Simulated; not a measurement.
# Single-point calculation of Au

- system: Au (2 atoms in the cell)
- method: DFT r2SCAN, scalar-relativistic, plane waves, PAW, no spin polarisation

The structure derives from a Materials Project entry. It belongs to a series of runs on one base structure; here: mode 4 (4.1 1/cm) frozen in, largest displacement +0.300 A. Figures and captions count atoms from 1; the log counts them from 0 in places.

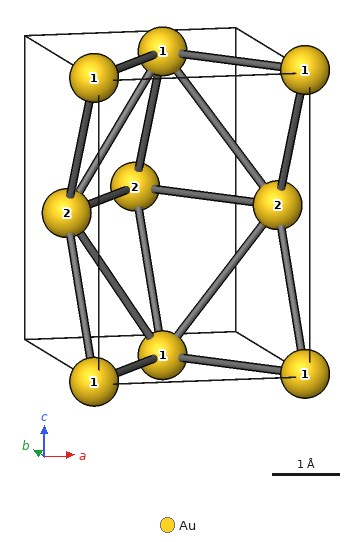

The structure as given in the input (ball-and-stick view of the cell 2 times as large as that of the calculation, set on its symmetry axes, seen slightly off an axis; atoms are numbered from 1 in the order of the input). An atom can appear more than once, as a periodic image.

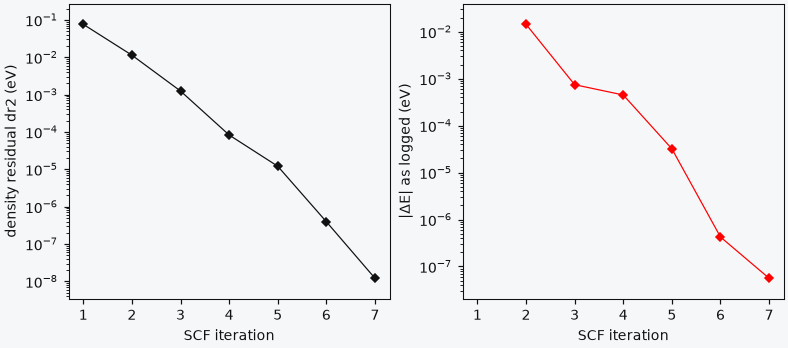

Convergence of the self-consistent field: density residual dr2 and size of the energy change against the SCF iteration. The residual falls at every step.

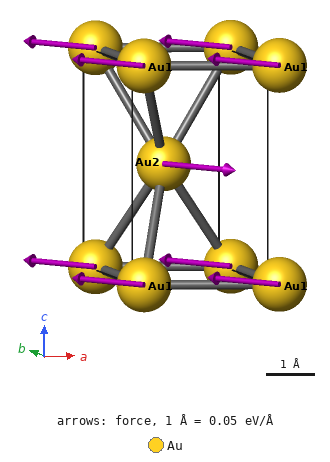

Forces on the atoms as pink arrows (ball-and-stick view of the cell of the calculation, seen slightly off an axis; atoms are numbered from 1 in the order of the input). The largest act on Au1, Au2 (0.09 eV/Å). The geometry is not a stationary point of this energy.

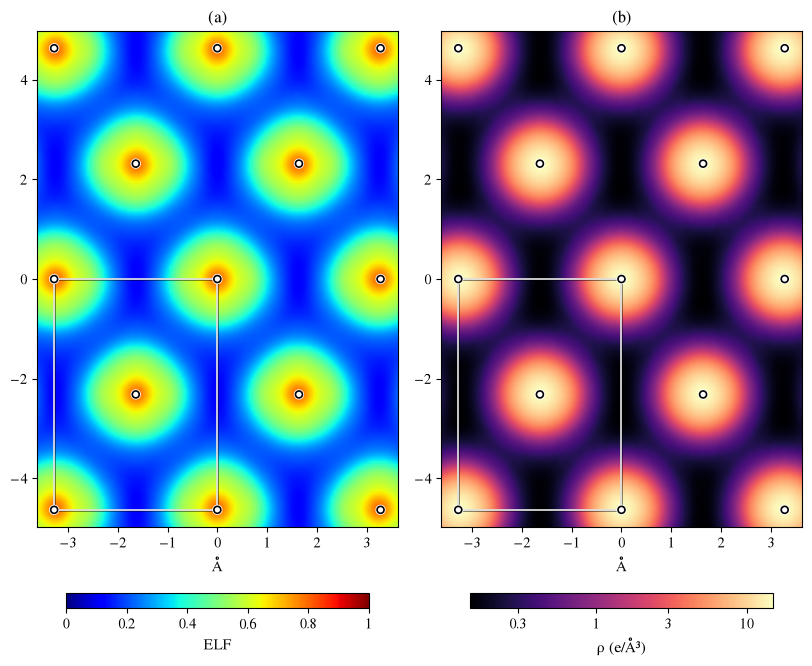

(a) electron localisation function; (b) valence pseudo-density on the (001) plane of the conventional cell. Circles mark the nuclei in the plane (Au). Au–Au (2.84 Å): the density is about 0.29 e/Å³ at the midpoint; the ELF is about 0.20 at the midpoint (no localised pair between them). Away from the nuclei the density in this plane falls to 0.14 e/Å³ at its lowest. The strong features right at Au lie inside the PAW spheres (semicore, d or f shells) and say nothing about bonding. In a PAW calculation such maps are meaningful between the atoms, not at the nuclei.

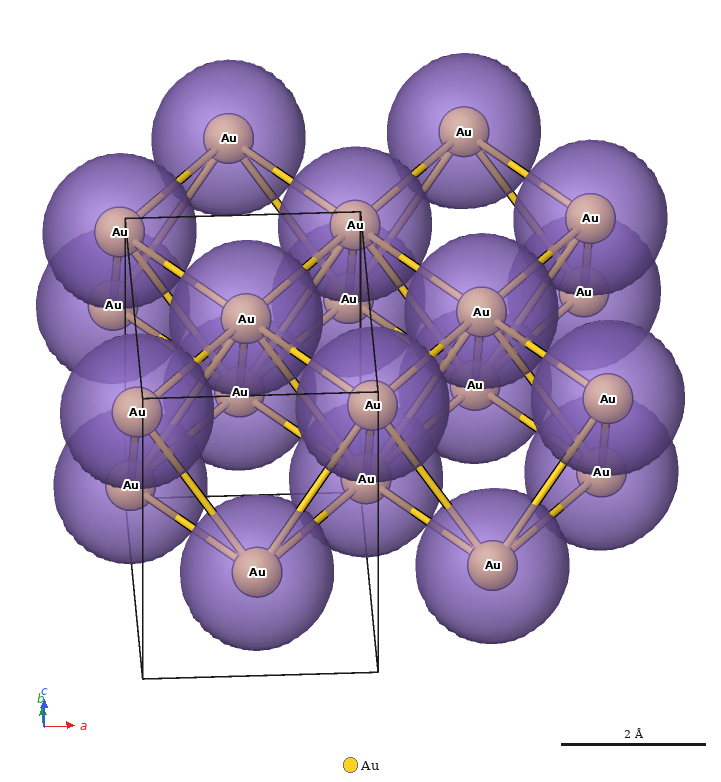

Isosurface of the valence charge density (pseudo) at 0.6 e/Å³ (purple), seen at an oblique angle. Sticks mark near contacts. The outline is the cell set on symmetry axes. At this value the density breaks into separate islands; it holds about 80 % of the electrons treated as valence (semicore included). It is pinched off along the Au–Au (2.84 Å) and Au–Au (2.88 Å) contacts. On the grid the lowest density along these lines, outside the cores, is 0.3 e/Å³ (Au–Au, 2.84 Å) and 0.28 e/Å³ (Au–Au, 2.88 Å).

The input and output of the run follow.

**Input**
```yaml
crystal:
  lattice:
    - [-1.6376879824, 1.6376879824, 1.6376879824]
    - [1.6376879824, -1.6376879824, 1.6376879824]
    - [3.2753759647, 3.2753759647, 0.0]
  atoms:
    - { symbol: Au, position: [0.0647657053, -0.0647657053, 0.0] }
    - { symbol: Au, position: [0.4352342947, 0.5647657053, 0.5] }
basis:
  ecutwfc: 500
kpoints:
  mp_grid: { grid: [22, 22, 14] }
hamiltonian:
  xc: r2scan
scf:
  occupations: { method: gaussian, width: 0.15 }
output:
  forces: true
  stress: true
  eigenvalues: true
  write_density: true
  write_potential: true
  elf: true
  volumetric_format: npy
```

Run as:
```bash
dft run input.yaml --threads 2 --pin off --max-ram 5120MiB --backend cpu --events-out ev --progress --plain --runs-dir out
```

**Log**
```
Engine: dft, x86_64-unknown-linux-gnu
Pseudopotentials: kind: paw
Pseudopotential: Au, paw, valence charge 19, recommended cutoff 500 eV (meta_gga), Au.paw
Functional definition: r2SCAN
  parameter k0 = 0.174
  parameter k1 = 0.065
  parameter a1 = 4.9479
  exchange = r2scan_x(k0 = k0, k1 = k1, a1 = a1)
  correlation = r2scan_c
Crystal: 2 atoms, lattice volume = 35.139 Å³
Basis set: ecut = 500 eV, 873 PW (Γ), exchange–correlation on 96×96×144 points (64 copies of the dense FFT grid, shifted against one another)
Bands: 23, of which v1, the nominal top of the filled ones, is band 19 counted from 1 (18 counted from 0)
Symmetry: 8 space group operations
Space group: Cmcm (ITA 63), of the structure as read, at distance tolerance 3.3e-5 Å
k-points: 1064 of 6776
Non-local potential: Au, projectors of the file, l = 0: 3, l = 1: 2, l = 2: 2, l = 3: 1
PAW form: soft (Blöchl's): semilocal exchange-correlation on the pseudo side does not see the compensation charge
PAW frozen core: Au, regenerated for the run's functional (the file was generated under x = pbe(κ = 0.804, μ = 0.2195149727645171), c = pbe(β = 0.06672455060314922))
PAW one-centre angular grid: Au, 590 points (default); XC on 160 Gauss nodes
Initial density: superposition of atomic densities (neutral atoms: chi_scale 0, normalization atom), corrected by the library's trained network
Initial wavefunctions: pseudopotential atomic-orbital guess
Functional: x = r2scan, c = r2scan; τ floored in thin density (d = 2e-4 eV/Å³)
SCF iter   1: F=—  HF=-26326.982834 eV  |F-HF|=—  |Δ(HF+E_count)|=         —  Δρ=1.46e-2  dr2=7.64e-2  dr2_τ=6.84e-3  ethr=1.77e-3  ⟨swp⟩=4.6  Hψ=91946  notcnv=0
preconditioner: auto → Kerker (q_TF=auto, 2.764 Å⁻¹)  [metal: Δε(μ)=0.011 eV  Ē_g=11.346 eV  σ=0.150 eV  W_gap=0.04  n_scr=18 (ndim 8)  ℏωp=29.4 eV  f_vac=0.000  D(μ)=0.55/eV (n_scr^D=2)]
SCF iter   2: F=—  HF=-26326.968473 eV  |F-HF|=—  |Δ(HF+E_count)|=   1.44e-2  Δρ=5.90e-3  dr2=1.14e-2  dr2_τ=2.05e-3  ethr=2.01e-4  ⟨swp⟩=1.9  Hψ=41918  notcnv=0
SCF iter   3: F=—  HF=-26326.969218 eV  |F-HF|=—  |Δ(HF+E_count)|=   7.45e-4  Δρ=2.13e-3  dr2=1.25e-3  dr2_τ=5.67e-5  ethr=2.99e-5  ⟨swp⟩=2.1  Hψ=33418  notcnv=0
SCF iter   4: F=—  HF=-26326.969668 eV  |F-HF|=—  |Δ(HF+E_count)|=   4.50e-4  Δρ=6.14e-4  dr2=8.30e-5  dr2_τ=7.78e-6  ethr=3.29e-6  ⟨swp⟩=2.0  Hψ=44535  notcnv=0
SCF iter   5: F=—  HF=-26326.969700 eV  |F-HF|=—  |Δ(HF+E_count)|=   3.21e-5  Δρ=1.72e-4  dr2=1.21e-5  dr2_τ=7.04e-7  ethr=2.18e-7  ⟨swp⟩=2.8  Hψ=43359  notcnv=0
SCF iter   6: F=—  HF=-26326.969700 eV  |F-HF|=—  |Δ(HF+E_count)|=   4.24e-7  Δρ=3.24e-5  dr2=3.95e-7  dr2_τ=9.90e-9  ethr=3.18e-8  ⟨swp⟩=2.0  Hψ=35768  notcnv=0
SCF iter   7: F=-26326.969700 eV  HF=-26326.969700 eV  |F-HF|=9.58e-9  |Δ(HF+E_count)|=   5.61e-8  Δρ=5.79e-6  dr2=1.21e-8  dr2_τ=1.67e-9  ethr=2.63e-10  ⟨swp⟩=9.4  Hψ=165320  notcnv=0
SCF 1 converged in 7 iterations: F = -26326.969700 eV  dr2 = 1.21e-8
  greatest PAW one-centre occupation: 1.003 electrons in one spin orbital (limit 2), on the Au atom at site 1 (counted from 0), in its partial waves of l = 0
SCF converged after 7 iterations
Free energy (F): -26326.969700 eV
Harris-Foulkes:  -26326.969700 eV  (|F-HF|=9.58e-9)
Internal energy: -26326.963816 eV  (E = F + TS)
E sigma→0 (E₀):  -26326.966758 eV
Entropy (-TS):   -0.005885 eV (-2.942 meV/atom)
Fermi energy:    19.665531 eV
--- Per-component energies (eV) ---
  E_band       = -479.622351
  E_kinetic    = 1210.979609
  E_local      = -3525.077583  (includes V_loc(G=0)·N_el)
  E_nonlocal   = 151.754650
  E_hartree    = 1502.501231
  E_xc         = -436.102706
  E_vxc        = -613.363350  (∫ρ·V_xc dr)
  E_paw        = -19462.538570  (= ΣΔE_a)
  E_vpaw       = -750.783013  (= ΣTr[D̂ρ^β])
  E_aug_tail   = 0.001405  (compensation charges beyond the density's cutoff)
  E_vtau       = 41.860182  (kinetic-family band-sum trace: ∫τ·v_τ [+ j·A + Jᵃ·Aᵃ] dr)
  E_ewald      = -5768.129204
  E_core_change = -0.352647  (= ΣΔE_core)
  E_smearing   = -0.005885  (= −TS)
  E_closure    = -0.000000  (closes the sum)
  Σ components = -26326.969700   (vs F -26326.969700, Δ=0.00e0)
--- Forces (eV/Å), atoms counted from 1 ---
  atom   1  Au     0.06436274    -0.06436274     0.00000000
  atom   2  Au    -0.06436274     0.06436274     0.00000000
  max |Σ_I F_I| component: 1.39e-17 eV/Å
--- Stress (GPa, compression-positive) ---
        1.952000       0.362197      -0.000000
        0.362197       1.952000       0.000000
       -0.000000       0.000000       0.243814
  P = ⅓ Tr σ = 1.3826 GPa (13.826 kbar)
--- Band table (eV; the first three rows and the last of 1064) ---
  k-point 0: bands = ["-87.8932", "-87.8805", "-38.8798", "-38.7061", "-38.6942", "-38.6632", "-38.6597", "-38.6558", "9.9051", "12.3938", "13.7532", "14.4570", "15.0152", "15.2135", "15.9248", "16.2217", "16.3682", "17.2700", "17.4527", "19.3382", "23.1517", "33.3984", "34.9690"]
  k-point 1: bands = ["-87.8930", "-87.8807", "-38.8771", "-38.7055", "-38.6940", "-38.6636", "-38.6623", "-38.6564", "9.9535", "12.3998", "13.7493", "14.4389", "15.0017", "15.2526", "15.8796", "16.2846", "16.3352", "17.2842", "17.4334", "18.9602", "23.6165", "33.3923", "34.9549"]
  k-point 2: bands = ["-87.8926", "-87.8811", "-38.8691", "-38.7036", "-38.6936", "-38.6698", "-38.6647", "-38.6583", "10.0972", "12.4144", "13.7417", "14.3872", "14.9629", "15.3644", "15.7985", "16.2488", "16.4168", "17.3154", "17.3748", "18.1477", "24.6924", "33.3862", "34.9399"]
  k-point 1063: bands = ["-87.8753", "-87.8753", "-38.8900", "-38.8900", "-38.7643", "-38.7643", "-38.7249", "-38.7249", "12.9848", "12.9848", "13.9388", "13.9388", "15.2998", "15.2998", "16.8247", "16.8247", "17.9239", "17.9239", "21.8134", "21.8134", "24.9387", "24.9387", "30.1230"]
```

**Results in brief**

```tsv
quantity	value
outcome	converged
space group (tolerance 0.01 Å)	Cmcm (63)
electrons treated	38
free energy	−26326.9697 eV
Fermi energy	19.666 eV
gap on the k-point mesh	none (metallic)
pressure	1.38 GPa
largest force (length of the vector)	0.091 eV/Å
hardware	2 threads of Intel Xeon @ 2.70GHz, 189 GiB of memory available, shared host
wall time	50 s (CPU time 95 s)
peak memory	1.1 GiB
```

Spin–orbit coupling is left out, which matters for Au.
